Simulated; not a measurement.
# H₂F (doublet): one geometry, many settings at distance H1–H2 along a hydrogen transfer = 1.166 Å

Aim: run H₂F (doublet) at one geometry under a spread of methods and options, and see what each costs and gives.

Method: the settings change from run to run; program: unnamed code, Gaussian basis.

4 further runs of the same task are left out: 4 that didn't finish.

## (1) The geometry

The geometry derives from fragments relaxed apart (PBE0/def2-TZVP) and kept rigid, so it is no stationary point. A hydrogen atom is moved between rigid fragments.

3 atoms, charge 0, spin multiplicity 2.

Atoms are counted from 1 here; the program's logs count them from 0.

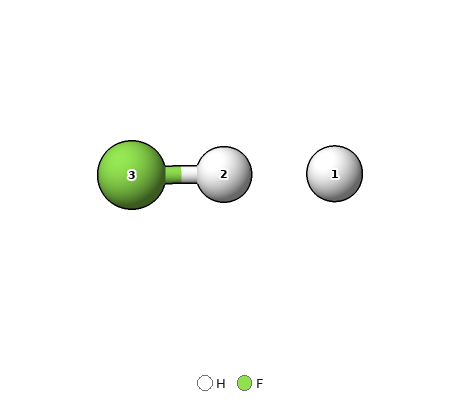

The structure; hydrogen white, fluorine green; atoms are numbered from 1 in the order of the file.

## (2) NEVPT2(5,4)/cc-pVDZ

Contents of in.yaml:

```yaml
crystal:
  periodic: [false, false, false]
  atoms:
    - {symbol: H, position_ang: [0.000000, 0.000000, -1.100667]}
    - {symbol: H, position_ang: [0.000000, 0.000000, 0.065333]}
    - {symbol: F, position_ang: [0.000000, 0.000000, 1.035333]}
basis:
  gaussian: {orbitals: cc-pVDZ}
magnetization: {spin_polarized: false, initial_magnetization: 1}
correlation: {method: sc_nevpt2, electrons: outside_noble_gas, active_space: {window: {electrons: 5, orbitals: 4}}}
```

On the command line:

```console
$ dft run in.yaml --threads 1 --pin off --events-out ev --progress --plain --max-ram 2393MiB
```

Log:

```text
Functional definition: HF
  name "HF"
  cite "Fock, Z. Phys. 61, 126 (1930) doi:10.1007/BF01340294"
  parent pbe
  exchange = exact_x
  correlation = 0
217 factors; integrals over basis functions are off by at most 1.6e-3 eV
mean field evaluation 1: about -2733.0991 eV, gradient 2.3e1 eV
mean field evaluation 2: about -2733.0995 eV, gradient 2.3e1 eV
mean field evaluation 4: about -2734.6171 eV, gradient 2.0e0 eV
mean field evaluation 8: about -2734.6515 eV, gradient 4.8e-2 eV
mean field -2734.65153982 eV, -100.4965904750 hartree, gradient 9.7e-7 eV, S^2 0.750000; 0 other end points of the search recorded, 0 dependent functions left out
reference -2734.65153982 eV, -100.4965904750 hartree; 6, 5 occupied and 18, 19 virtual orbitals, 217 factors
state -2735.36694771 eV, -100.5228812300 hartree
state -2735.36694771 eV, -100.5228812300 hartree; corrected -2740.38822528 eV, -100.7074097774 hartree
Total energy: -2740.38822528 eV, -100.7074097774 hartree
```

Run time: 0.18 s. Hardware: 1 thread of Arm Neoverse V1, shared host.

From the report: 24 determinants; active occupations 2.00, 1.98, 1.00, 0.02.

## (3) MRCISD+Q(relaxed)(7,7)/def2-mTZVP

Contents of in.yaml:

```yaml
crystal:
  periodic: [false, false, false]
  atoms:
    - {symbol: H, position_ang: [0.000000, 0.000000, -1.100667]}
    - {symbol: H, position_ang: [0.000000, 0.000000, 0.065333]}
    - {symbol: F, position_ang: [0.000000, 0.000000, 1.035333]}
basis:
  gaussian: {orbitals: def2-mTZVP}
magnetization: {spin_polarized: false, initial_magnetization: 1}
correlation: {method: fic_mrcisd_q_relaxed, electrons: outside_noble_gas, active_space: {window: {electrons: 7, orbitals: 7}}}
```

The command is unchanged.

Log, cut to the lines that bear on the results:

```text
Functional definition: HF
  name "HF"
  cite "Fock, Z. Phys. 61, 126 (1930) doi:10.1007/BF01340294"
  parent pbe
[...]
220 factors; integrals over basis functions are off by at most 1.7e-3 eV
[...]
mean field -2735.63593339 eV, -100.5327662713 hartree, gradient 2.9e-6 eV, S^2 0.750000; 0 other end points of the search recorded, 0 dependent functions left out
reference -2735.63593339 eV, -100.5327662713 hartree; 6, 5 occupied and 19, 20 virtual orbitals, 220 factors
state -2738.34249594 eV, -100.6322306107 hartree
contracted CI cycle   1: correlation 0.00000000 eV, 0.0000000000 hartree, residual 2.25e1 eV
contracted CI cycle   2: correlation -3.05583083 eV, -0.1122997116 hartree, residual 4.43e0 eV
contracted CI cycle   3: correlation -3.17441255 eV, -0.1166575094 hartree, residual 1.41e0 eV
contracted CI cycle   4: correlation -3.18808468 eV, -0.1171599512 hartree, residual 7.09e-1 eV
contracted CI cycle   5: correlation -3.19165218 eV, -0.1172910542 hartree, residual 3.40e-1 eV
contracted CI cycle   6: correlation -3.19230425 eV, -0.1173150175 hartree, residual 1.47e-1 eV
contracted CI cycle   7: correlation -3.19246903 eV, -0.1173210731 hartree, residual 6.90e-2 eV
contracted CI cycle   8: correlation -3.19251529 eV, -0.1173227729 hartree, residual 3.89e-2 eV
contracted CI cycle   9: correlation -3.19252750 eV, -0.1173232217 hartree, residual 1.64e-2 eV
contracted CI cycle  10: correlation -3.19252946 eV, -0.1173232936 hartree, residual 6.77e-3 eV
contracted CI cycle  11: correlation -3.19252976 eV, -0.1173233048 hartree, residual 2.70e-3 eV
contracted CI cycle  12: correlation -3.19252981 eV, -0.1173233067 hartree, residual 1.14e-3 eV
state -2738.34249594 eV, -100.6322306107 hartree; corrected -2741.61376311 eV, -100.7524474619 hartree
Total energy: -2741.61376311 eV, -100.7524474619 hartree
```

Run time: 3.4 s. Hardware: 1 thread of Arm Neoverse V1, shared host.

From the report: 321 determinants; active occupations 1.98, 1.98, 1.98, 1.00, 0.02, 0.01, 0.01.

## (4) BCCD(T) on UHF/def2-TZVP

Contents of in.yaml:

```yaml
crystal:
  periodic: [false, false, false]
  atoms:
    - {symbol: H, position_ang: [0.000000, 0.000000, -1.100667]}
    - {symbol: H, position_ang: [0.000000, 0.000000, 0.065333]}
    - {symbol: F, position_ang: [0.000000, 0.000000, 1.035333]}
basis:
  gaussian: {orbitals: def2-TZVP}
magnetization: {spin_polarized: true, initial_magnetization: 1}
correlation: {method: bccd_t, electrons: valence}
output: {forces: true}
```

The command is unchanged.

Log, cut to the lines that bear on the results:

```text
Functional definition: HF
  name "HF"
  cite "Fock, Z. Phys. 61, 126 (1930) doi:10.1007/BF01340294"
  parent pbe
[...]
307 factors; integrals over basis functions are off by at most 2.1e-3 eV
[...]
mean field -2735.89957186 eV, -100.5424548067 hartree, gradient 4.8e-6 eV, S^2 0.755416; 0 other end points of the search recorded, 0 dependent functions left out
1 core orbitals not correlated: weight in the atoms' cores, before any rotation towards them, 1.000 or more for the frozen orbitals, at most 0.000 for the correlated occupied ones
reference -2735.89957186 eV, -100.5424548067 hartree; 5, 4 occupied and 37, 38 virtual orbitals, 307 factors
second order -7.43784516 eV of doubles, -0.00000000 eV of singles
cycle   1  -7.37051291 eV  change    6.7e-2 eV  update   4.4e-2
[...]
cycle  11  -7.51556528 eV  change   -2.7e-6 eV  update   1.7e-6
perturbative correction -0.18957767 eV, -0.0069668509 hartree
[...]
Total energy: -2743.60471481 eV, -100.8256135872 hartree
Atom 0 at     0.000000     0.000000    -1.100667 Å, force    -0.000000    -0.000000    -1.083369 eV/Å
Atom 1 at     0.000000     0.000000     0.065333 Å, force     0.000000     0.000000     1.972259 eV/Å
Atom 2 at     0.000000     0.000000     1.035333 Å, force     0.000000     0.000000    -0.888890 eV/Å
Dipole moment:    -0.000000    -0.000000    -0.471389 e Å
```

Wall time 3.5 s (1 thread of Arm Neoverse V1, shared host).

From the report: ⟨S²⟩ of the determinant 0.755 (pure doublet: 0.75); correlation -7.7051 eV; largest double amplitude 0.04.

## (5) CCSDT/6-31G

in.yaml, as its differences from that of step 4:

```diff
@@ -7,5 +7,6 @@
 basis:
-  gaussian: {orbitals: def2-TZVP}
+  gaussian: {orbitals: 6-31G}
 magnetization: {spin_polarized: true, initial_magnetization: 1}
-correlation: {method: bccd_t, electrons: valence}
-output: {forces: true}
+hamiltonian: {xc: {name: r2SCAN}}
+correlation: {method: ccsdt, electrons: outside_noble_gas}
+accuracy: high
```

The command is unchanged.

Log, cut to the lines that bear on the results:

```text
Functional definition: r2SCAN
  name "r2SCAN"
  cite "Furness, Kaplan, Ning, Perdew & Sun, J. Phys. Chem. Lett. 11, 8208 (2020) doi:10.1021/acs.jpclett.0c02405"
  cite "Furness, Kaplan, Ning, Perdew & Sun, J. Phys. Chem. Lett. 11, 9248 (2020) doi:10.1021/acs.jpclett.0c03077"
  parent r2scan
[...]
216 factors; integrals over basis functions are off by at most 9.7e-9 eV
[...]
mean field -2744.41565462 eV, -100.8554150754 hartree, gradient 5.8e-8 eV, S^2 0.752816; 0 other end points of the search recorded, 0 dependent functions left out
1 core orbitals not correlated: weight in the atoms' cores, before any rotation towards them, 1.000 or more for the frozen orbitals, at most 0.000 for the correlated occupied ones
reference -2733.52069530 eV, -100.4550327053 hartree; 5, 4 occupied and 7, 8 virtual orbitals, 216 factors
second order -3.66146943 eV of doubles, -0.11577809 eV of singles
cycle   1  -3.70023105 eV  change    7.7e-2 eV  update   3.7e-2
[...]
cycle  20  -3.84126597 eV  change   4.3e-10 eV  update  5.5e-10
Total energy: -2737.36196127 eV, -100.5961966261 hartree
```

Run time: 2.7 s. Hardware: 1 thread of Arm Neoverse V1, shared host.

From the report: ⟨S²⟩ of the determinant 0.753 (pure doublet: 0.75); correlation -3.8413 eV; T1 0.018; largest double amplitude 0.05. The orbitals are Kohn-Sham ones, so correlation energy and T1 don't compare with those on Hartree-Fock orbitals.

## (6) CASSCF(3,2)/6-31++G**

Contents of in.yaml:

```yaml
crystal:
  periodic: [false, false, false]
  atoms:
    - {symbol: H, position_ang: [0.000000, 0.000000, -1.100667]}
    - {symbol: H, position_ang: [0.000000, 0.000000, 0.065333]}
    - {symbol: F, position_ang: [0.000000, 0.000000, 1.035333]}
basis:
  gaussian: {orbitals: "6-31++G**", point_charges: [{charge: -0.50, position_ang: [3.850, -0.572, -0.882]}]}
magnetization: {spin_polarized: false, initial_magnetization: 1}
correlation: {active_space: {window: {electrons: 3, orbitals: 2}}}
scf: {lower_state_search: full}
output: {forces: true}
```

The command is unchanged.

Log, cut to the lines that bear on the results:

```text
Functional definition: HF
  name "HF"
  cite "Fock, Z. Phys. 61, 126 (1930) doi:10.1007/BF01340294"
  parent pbe
[...]
266 factors; integrals over basis functions are off by at most 2.2e-3 eV
[...]
mean field -2734.80707028 eV, -100.5023061142 hartree, gradient 1.4e-6 eV, S^2 0.750000; 3 other end points of the search recorded, 0 dependent functions left out
reference -2734.80707028 eV, -100.5023061142 hartree; 6, 5 occupied and 25, 26 virtual orbitals, 266 factors
state -2734.80707028 eV, -100.5023061142 hartree
[...]
Total energy: -2734.80707028 eV, -100.5023061142 hartree
Atom 0 at     0.000000     0.000000    -1.100667 Å, force     0.032749    -0.004866    -1.567662 eV/Å
Atom 1 at     0.000000     0.000000     0.065333 Å, force     0.178786    -0.026562     3.905224 eV/Å
Atom 2 at     0.000000     0.000000     1.035333 Å, force    -0.164170     0.024391    -2.297937 eV/Å
Dipole moment:     0.012382    -0.001840    -0.531840 e Å
```

Wall time 0.36 s (1 thread of Arm Neoverse V1, shared host).

From the report: 2 determinants; active occupations 2.00, 1.00. With so small a space the active step adds no correlation: the energy is the mean field's.

## (7) CCSD on ROHF/cc-pVTZ

Contents of in.yaml:

```yaml
crystal:
  periodic: [false, false, false]
  atoms:
    - {symbol: H, position_ang: [0.000000, 0.000000, -1.100667]}
    - {symbol: H, position_ang: [0.000000, 0.000000, 0.065333]}
    - {symbol: F, position_ang: [0.000000, 0.000000, 1.035333]}
basis:
  gaussian: {orbitals: cc-pVTZ, point_charges: [{charge: -1.00, position_ang: [2.789, 0.210, -0.803]}]}
magnetization: {spin_polarized: false, initial_magnetization: 1}
correlation: {method: ccsd, electrons: outside_noble_gas}
accuracy: high
```

Launched as before.

Log, cut to the lines that bear on the results:

```text
Functional definition: HF
  name "HF"
  cite "Fock, Z. Phys. 61, 126 (1930) doi:10.1007/BF01340294"
  parent pbe
[...]
780 factors; integrals over basis functions are off by at most 3.2e-9 eV
[...]
mean field -2736.04982267 eV, -100.5479764219 hartree, gradient 3.2e-8 eV, S^2 0.750000; 0 other end points of the search recorded, 0 dependent functions left out
1 core orbitals not correlated: weight in the atoms' cores, before any rotation towards them, 1.000 or more for the frozen orbitals, at most 0.000 for the correlated occupied ones
reference -2736.04982267 eV, -100.5479764219 hartree; 5, 4 occupied and 52, 53 virtual orbitals, 780 factors
second order -7.59128475 eV of doubles, -0.01649398 eV of singles
cycle   1  -7.51545233 eV  change    9.3e-2 eV  update   4.4e-2
[...]
cycle  22  -7.67813972 eV  change  -3.3e-10 eV  update  1.7e-10
Total energy: -2743.72796239 eV, -100.8301428520 hartree
```

It took 4.6 s on 1 thread of Arm Neoverse V1, shared host; peak memory 0.29 GiB.

From the report: correlation -7.6781 eV; T1 0.014; largest double amplitude 0.04.

## (8) MP2 on UHF/6-31G

Contents of in.yaml:

```yaml
crystal:
  periodic: [false, false, false]
  atoms:
    - {symbol: H, position_ang: [0.000000, 0.000000, -1.100667]}
    - {symbol: H, position_ang: [0.000000, 0.000000, 0.065333]}
    - {symbol: F, position_ang: [0.000000, 0.000000, 1.035333]}
basis:
  gaussian: {orbitals: 6-31G}
magnetization: {spin_polarized: true, initial_magnetization: 1}
correlation: {method: mp2, electrons: outside_noble_gas}
scf: {lower_state_search: light}
```

The command is unchanged.

Log:

```text
Functional definition: HF
  name "HF"
  cite "Fock, Z. Phys. 61, 126 (1930) doi:10.1007/BF01340294"
  parent pbe
  exchange = exact_x
  correlation = 0
139 factors; integrals over basis functions are off by at most 5.7e-4 eV
mean field evaluation 1: about -2732.1938 eV, gradient 1.7e1 eV
mean field evaluation 2: about -2732.1967 eV, gradient 1.7e1 eV
mean field evaluation 4: about -2733.6571 eV, gradient 1.9e0 eV
mean field evaluation 8: about -2733.7020 eV, gradient 3.6e-4 eV
mean field -2733.70197199 eV, -100.4616945009 hartree, gradient 2.3e-6 eV, S^2 0.757802; 0 other end points of the search recorded, 0 dependent functions left out
1 core orbitals not correlated: weight in the atoms' cores, before any rotation towards them, 1.000 or more for the frozen orbitals, at most 0.000 for the correlated occupied ones
reference -2733.70197199 eV, -100.4616945009 hartree; 5, 4 occupied and 7, 8 virtual orbitals, 139 factors
second order -3.55007273 eV of doubles, -0.00000000 eV of singles
Total energy: -2737.25204472 eV, -100.5921572675 hartree
```

It took 0.06 s on 1 thread of Arm Neoverse V1, shared host.

From the report: ⟨S²⟩ of the determinant 0.758 (pure doublet: 0.75).

## (9) MRCISD+Q(relaxed)(1,3)/def2-mTZVP

Contents of in.yaml:

```yaml
crystal:
  periodic: [false, false, false]
  atoms:
    - {symbol: H, position_ang: [0.000000, 0.000000, -1.100667]}
    - {symbol: H, position_ang: [0.000000, 0.000000, 0.065333]}
    - {symbol: F, position_ang: [0.000000, 0.000000, 1.035333]}
basis:
  gaussian: {orbitals: def2-mTZVP}
magnetization: {spin_polarized: false, initial_magnetization: 1}
correlation: {method: fic_mrcisd_q_relaxed, electrons: all, active_space: {window: {electrons: 1, orbitals: 3}}}
scf: {lower_state_search: off}
```

Same command.

Log, cut to the lines that bear on the results:

```text
Functional definition: HF
  name "HF"
  cite "Fock, Z. Phys. 61, 126 (1930) doi:10.1007/BF01340294"
  parent pbe
[...]
220 factors; integrals over basis functions are off by at most 1.7e-3 eV
[...]
mean field -2735.63593339 eV, -100.5327662713 hartree, gradient 2.9e-6 eV, S^2 0.750000; 0 other end points of the search recorded, 0 dependent functions left out
reference -2735.63593339 eV, -100.5327662713 hartree; 6, 5 occupied and 19, 20 virtual orbitals, 220 factors
state -2735.63593339 eV, -100.5327662713 hartree
contracted CI cycle   1: correlation 0.00000000 eV, 0.0000000000 hartree, residual 4.89e1 eV
contracted CI cycle   2: correlation -5.91347428 eV, -0.2173161715 hartree, residual 5.15e0 eV
contracted CI cycle   3: correlation -6.05260704 eV, -0.2224292060 hartree, residual 1.32e0 eV
contracted CI cycle   4: correlation -6.06293508 eV, -0.2228087546 hartree, residual 3.10e-1 eV
contracted CI cycle   5: correlation -6.06365196 eV, -0.2228350995 hartree, residual 1.07e-1 eV
contracted CI cycle   6: correlation -6.06374003 eV, -0.2228383359 hartree, residual 2.81e-2 eV
contracted CI cycle   7: correlation -6.06374838 eV, -0.2228386429 hartree, residual 1.15e-2 eV
contracted CI cycle   8: correlation -6.06374910 eV, -0.2228386693 hartree, residual 2.42e-3 eV
contracted CI cycle   9: correlation -6.06374914 eV, -0.2228386708 hartree, residual 6.57e-4 eV
state -2735.63593339 eV, -100.5327662713 hartree; corrected -2741.98630259 eV, -100.7661380351 hartree
WARN: 2 active orbitals are nearly empty or full. The corrections depend on them more than the energy does, and are more stable in an active space without them
Total energy: -2741.98630259 eV, -100.7661380351 hartree
Checks for a lower state left out: stability, starts, cluster_reference, orbital_swaps, neighbouring_geometries, increment
```

It took 0.33 s on 1 thread of Arm Neoverse V1, shared host.

From the report: 3 determinants; active occupations 1.00, 0.00, 0.00. The report marks this result as in doubt.

## (10) The runs in one table

 † marks a result that the program doubts.

```
                                        level         correlated  functions  energy (eV)    time
                          NEVPT2(5,4)/cc-pVDZ  outside noble gas         24   -2740.3882  0.18 s
            MRCISD+Q(relaxed)(7,7)/def2-mTZVP  outside noble gas         25   -2741.6138   3.4 s
                     BCCD(T) on UHF/def2-TZVP            valence         43   -2743.6047   3.5 s
             CCSDT/6-31G (on r2SCAN orbitals)  outside noble gas         13   -2737.3620   2.7 s
CASSCF(3,2)/6-31++G** (beside a point charge)                            31   -2734.8071  0.36 s
 CCSD on ROHF/cc-pVTZ (beside a point charge)  outside noble gas         58   -2743.7280   4.6 s
                             MP2 on UHF/6-31G  outside noble gas         13   -2737.2520  0.06 s
          MRCISD+Q(relaxed)(1,3)/def2-mTZVP †                all         25   -2741.9863  0.33 s
```

## (11) Outcome

| quantity | value |
| --- | --- |
| runs | 8 |
| quickest | MP2 on UHF/6-31G, 0.06 s |
| slowest | CCSD on ROHF/cc-pVTZ (beside a point charge), 4.6 s |

In words: Total energies in different bases, with other cores or another treatment of relativity can't be set against each other. CCSD on ROHF/cc-pVTZ (beside a point charge) took 76 times as long as MP2 on UHF/6-31G; the jobs differ in more than the method.
